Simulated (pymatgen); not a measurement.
# Which form of RbAlH₄?

RbAlH₄ is shown here in two structures: orthorhombic Cmc2₁ with a = 3.813 Å, b = 14.999 Å and c = 6.510 Å, and orthorhombic Pnma with a = 9.342 Å, b = 5.811 Å and c = 7.562 Å; both cells were computed by DFT. Both patterns are computed, not measured: kinematic X-ray intensities for X-rays of 0.7293 Å from 1° to 18°, with B factors of 1.1 to 2.3 Å² and neutral spherical atoms. Lines under 2 % of the strongest are left out.

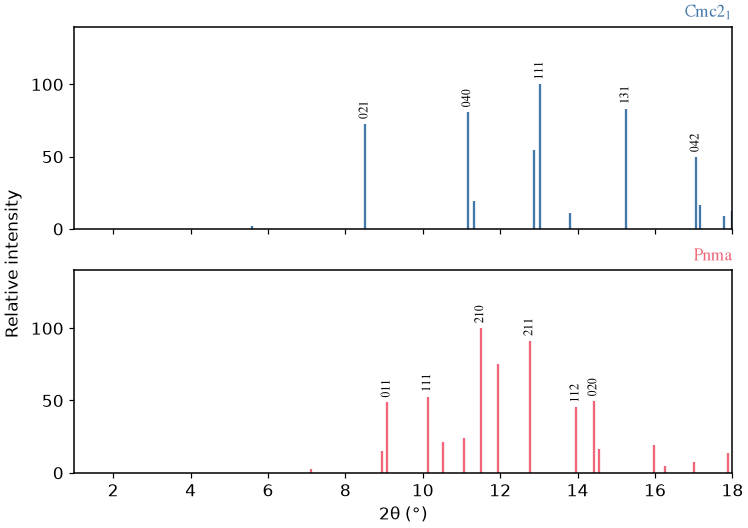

A line at 15.25° (83 %) points to Cmc2₁: Pnma has none within 0.6° of it. A line at 11.94° (75 %) points to Pnma: Cmc2₁ has none within 0.6° of it. The Cmc2₁ form takes 15.5 Å³ an atom, the Pnma form 17.1 Å³. The simulation doesn't tell which of the two is stable.

What the underlying runs cost (pymatgen, X-ray powder pattern, RbAlH4): 2 runs, 1.5 s each, on 1 thread of Arm Neoverse V1, shared host.
